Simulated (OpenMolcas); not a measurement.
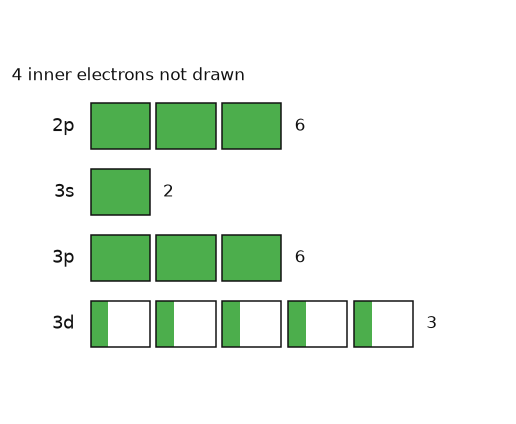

The outer shells of the leading configuration of the lowest level: a box for each of the 2l + 1 orbitals, shaded by the share of the shell that is filled, with the electron count at the right.

# Multiconfigurational calculation: Cr³⁺ (part 1 of 2)

System: Cr³⁺, among 6 point charges of −1.5 e at 1.9 Å, tetragonal octahedron (D4h), axial distortion 1.1, whose field is part of the energies.
Method: state-averaged CASSCF, active space 3 electrons in the shell 3d, basis ANO-RCC-VDZP, DKH2 scalar Hamiltonian, spin-orbit coupling by RASSI with atomic mean-field integrals (OpenMolcas).

**The input**
```
&GATEWAY
Coord
1

Cr 0.0 0.0 0.0
Basis=ANO-RCC-VDZP
Group=XYZ
NoMove
AngMom=0.0 0.0 0.0
AMFI
XField
3 Angstrom 0
1.900000 0.000000 0.000000 -1.500000
0.000000 1.900000 0.000000 -1.500000
0.000000 0.000000 2.090000 -1.500000
&SEWARD
&RASSCF
FileOrb=start.orb
Symmetry=1
Spin=4
nActEl=3 0 0
Inactive=3 6
Ras2=5 0
CIRoot=10 10 1
SDav=10
CIMx=300
Iter=120 100
PrWF=0.3
OrbListing=Nothing
MaxOrb=0
>>> COPY $Project.JobIph JOB001
&RASSCF
FileOrb=start.orb
Symmetry=1
Spin=2
nActEl=3 0 0
Inactive=3 6
Ras2=5 0
CIRoot=40 40 1
SDav=40
CIMx=300
Iter=120 100
PrWF=0.3
OrbListing=Nothing
MaxOrb=0
>>> COPY $Project.JobIph JOB002
&RASSI
NrOfJobIphs=2 10 40
1 2 3 4 5 6 7 8 9 10
1 2 3 4 5 6 7 8 9 10 11 12 13 14 15 16 17 18 19 20 21 22 23 24 25 26 27
28 29 30 31 32 33 34 35 36 37 38 39 40
IphNames
JOB001
JOB002
EJob
SpinOrbit
DIPRint=1.0
SOCoupling=1000.0
Subsets=2
Property=9
'ANGMOM' 1 'ANGMOM' 2 'ANGMOM' 3 'MLTPL  1' 1 'MLTPL  1' 2 'MLTPL  1' 3
'AMFI' 1 'AMFI' 2 'AMFI' 3
SOProperty=3
'ANGMOM' 1 'ANGMOM' 2 'ANGMOM' 3
```

The file start.orb holds starting orbitals from an earlier step. A driver script formed the levels outside the program, from RASSI's spin-orbit matrix and the active-space energies, averaged over the components of each term or state.

Command:
```bash
OMP_NUM_THREADS=1 MOLCAS_MEM=1689 MOLCAS_PROJECT=a pymolcas a.inp > a.log  # once for each step of the input, in one work folder
```

**Output (extracts)**
```
--- SEWARD ---
Basis set label: CR.ANO-RCC...5S4P2D1F.

      Electronic valence basis set:
      ------------------
      Associated Effective Charge  24.000000 au
      Associated Actual Charge     24.000000 au
      Nuclear Model: Point charge

      Shell  nPrim  nBasis  Cartesian Spherical Contaminant
         s      21       5        X
         p      15       4        X
         d      10       2                 X
         f       6       1                 X
                  Relativistic Douglas-Kroll-Hess integrals:
                    - DKH order of Hamiltonian: 2
                    - DKH order of Properties : 0
                  Atomic mean-field integrals
--- RASSCF ---
Wave function specifications:
      -----------------------------

      Number of closed shell electrons          18
      Number of electrons in active shells       3
      Max number of holes in RAS1 space          0
      Max nr of electrons in RAS3 space          0
      Number of inactive orbitals                9
      Number of active orbitals                  5
      Number of secondary orbitals              20
      Spin quantum number                      1.5
      State symmetry                             1
Orbital specifications:
      -----------------------

      Symmetry species                           1   2
                                                ag  au
      Frozen orbitals                            0   0
      Inactive orbitals                          3   6
      Active orbitals                            5   0
      RAS1 orbitals                              0   0
      RAS2 orbitals                              5   0
      RAS3 orbitals                              0   0
      Secondary orbitals                         7  13
      Deleted orbitals                           0   0
      Number of basis functions                 15  19
      Number of CSFs                            10
      Number of root(s) required                10
      Iter CI   SX   CI       RASSCF       Energy    max ROT     max BLB   max BLB  Level Ln srch  Step   QN
          iter iter root      energy       change     param      element    value   shift minimum  type update
 Nr of preliminary CI iterations:   1
      Total energies have been shifted. Add                -1000.00 au
        1   1    6    0   -54.78928193    0.00E+00  -2.28E-01*   4  10 2 -3.85E-01*  0.11   0.00    SX    NO
        2   1    6    0   -55.01142115   -2.22E-01* -4.50E-02    6  12 2  2.08E-01*  0.39   0.00    SX    NO
        3   1    6    0   -55.02995239   -1.85E-02*  2.01E-02    4  10 2 -3.69E-02*  0.30   0.00    SX    NO
        4   1    5    0   -55.03152862   -1.58E-03* -5.67E-03    6  12 2  1.94E-02*  0.33   0.00    SX    NO
        5   1    5    0   -55.03172379   -1.95E-04*  1.70E-03    4  10 2 -5.38E-03*  0.32   0.75    QN   YES
        6   1    4    0   -55.03174956   -2.58E-05* -8.89E-05    6  12 2  1.86E-04*  0.32   1.01    QN   YES
        7   1    4    0   -55.03174961   -5.78E-08* -2.24E-05    6  12 2  5.67E-05   0.32   1.28    QN   YES
        8   1    3    0   -55.03174962   -3.19E-09  -9.24E-07    6   9 2 -2.01E-06   0.32   1.01    QN   YES
      Convergence after  8 iterations
        9   1    3    0   -55.03174962   -2.73E-12  -9.24E-07    6   9 2 -3.75E-07   0.32   1.01    QN   YES
      Natural orbitals and occupation numbers for root  1
      sym 1:   1.000000   1.000000   0.000000   1.000000   0.000000
      Natural orbitals and occupation numbers for root  2
      sym 1:   1.000000   0.115423   0.115423   0.884577   0.884577
      Natural orbitals and occupation numbers for root  3
      sym 1:   1.000000   0.884577   0.884577   0.115423   0.115423
::    RASSCF root number  1 Total energy:  -1055.07795696
::    RASSCF root number  2 Total energy:  -1055.06136143
::    RASSCF root number  3 Total energy:  -1055.06136143
::    RASSCF root number  4 Total energy:  -1055.05719216
::    RASSCF root number  5 Total energy:  -1055.04577687
::    RASSCF root number  6 Total energy:  -1055.04455144
::    RASSCF root number  7 Total energy:  -1055.04455144
::    RASSCF root number  8 Total energy:  -1054.98172886
::    RASSCF root number  9 Total energy:  -1054.97150779
::    RASSCF root number 10 Total energy:  -1054.97150779
--- RASSCF ---
Wave function specifications:
      -----------------------------

      Number of closed shell electrons          18
      Number of electrons in active shells       3
      Max number of holes in RAS1 space          0
      Max nr of electrons in RAS3 space          0
      Number of inactive orbitals                9
      Number of active orbitals                  5
      Number of secondary orbitals              20
      Spin quantum number                      0.5
      State symmetry                             1
Orbital specifications:
      -----------------------

      Symmetry species                           1   2
                                                ag  au
      Frozen orbitals                            0   0
      Inactive orbitals                          3   6
      Active orbitals                            5   0
      RAS1 orbitals                              0   0
      RAS2 orbitals                              5   0
      RAS3 orbitals                              0   0
      Secondary orbitals                         7  13
      Deleted orbitals                           0   0
      Number of basis functions                 15  19
      Number of CSFs                            40
      Number of root(s) required                40
      Iter CI   SX   CI       RASSCF       Energy    max ROT     max BLB   max BLB  Level Ln srch  Step   QN
          iter iter root      energy       change     param      element    value   shift minimum  type update
 Nr of preliminary CI iterations:   1
      Total energies have been shifted. Add                -1000.00 au
        1   1    5    0   -54.91654868    0.00E+00   1.59E-02    7  14 1 -1.28E-02*  0.31   0.00    SX    NO
        2   1    5    0   -54.91757942   -1.03E-03* -1.57E-03    4  12 2 -1.41E-02*  0.29   0.00    SX    NO
        3   1    5    0   -54.91766417   -8.48E-05*  1.58E-03    4  12 2  2.04E-03*  0.30   0.00    SX    NO
        4   1    5    0   -54.91767298   -8.81E-06*  3.41E-04    6  10 2 -1.45E-03*  0.30   0.00    SX    NO
        5   1    4    0   -54.91767402   -1.04E-06*  1.34E-04    4  12 2  3.76E-04*  0.30   0.75    QN   YES
        6   1    3    0   -54.91767417   -1.51E-07* -1.20E-05    3  10 1 -2.19E-05   0.30   1.03    QN   YES
        7   1    3    0   -54.91767417   -1.12E-09   2.03E-06    3  10 1 -6.10E-06   0.30   1.22    QN   YES
      Convergence after  7 iterations
        8   1    3    0   -54.91767417   -4.43E-11   2.03E-06    5   8 2  1.24E-07   0.30   1.22    QN   YES
      Natural orbitals and occupation numbers for root  1
      sym 1:   0.965379   0.062161   0.965379   0.839408   0.167673
      Natural orbitals and occupation numbers for root  2
      sym 1:   0.968965   0.110329   0.909690   0.909690   0.101325
      Natural orbitals and occupation numbers for root  3
      sym 1:   1.052303   0.149804   0.887811   0.700718   0.209364
::    RASSCF root number  1 Total energy:  -1054.99044173
::    RASSCF root number  2 Total energy:  -1054.98870822
::    RASSCF root number  3 Total energy:  -1054.98741674
::    RASSCF root number  4 Total energy:  -1054.98741674
::    RASSCF root number  5 Total energy:  -1054.98568764
::    RASSCF root number  6 Total energy:  -1054.98025465
::    RASSCF root number  7 Total energy:  -1054.97492655
::    RASSCF root number  8 Total energy:  -1054.97492655
::    RASSCF root number  9 Total energy:  -1054.97426981
::    RASSCF root number 10 Total energy:  -1054.96406751
::    RASSCF root number 11 Total energy:  -1054.96406751
::    RASSCF root number 12 Total energy:  -1054.96215551
::    RASSCF root number 13 Total energy:  -1054.96101957
::    RASSCF root number 14 Total energy:  -1054.95448535
::    RASSCF root number 15 Total energy:  -1054.95355630
::    RASSCF root number 16 Total energy:  -1054.95355630
::    RASSCF root number 17 Total energy:  -1054.94761723
::    RASSCF root number 18 Total energy:  -1054.94606713
::    RASSCF root number 19 Total energy:  -1054.94324794
::    RASSCF root number 20 Total energy:  -1054.94324794
::    RASSCF root number 21 Total energy:  -1054.94198069
::    RASSCF root number 22 Total energy:  -1054.94198069
::    RASSCF root number 23 Total energy:  -1054.93915519
::    RASSCF root number 24 Total energy:  -1054.93444954
::    RASSCF root number 25 Total energy:  -1054.92694567
::    RASSCF root number 26 Total energy:  -1054.92619899
::    RASSCF root number 27 Total energy:  -1054.92619899
::    RASSCF root number 28 Total energy:  -1054.91511987
::    RASSCF root number 29 Total energy:  -1054.87600196
::    RASSCF root number 30 Total energy:  -1054.87569490
```

(Continued in part 2.) Outcome of the run: converged.

The OpenMolcas run behind this took 9.9 s of wall time on one thread of Arm Neoverse V1. The host was shared with other jobs, which can slow a run.
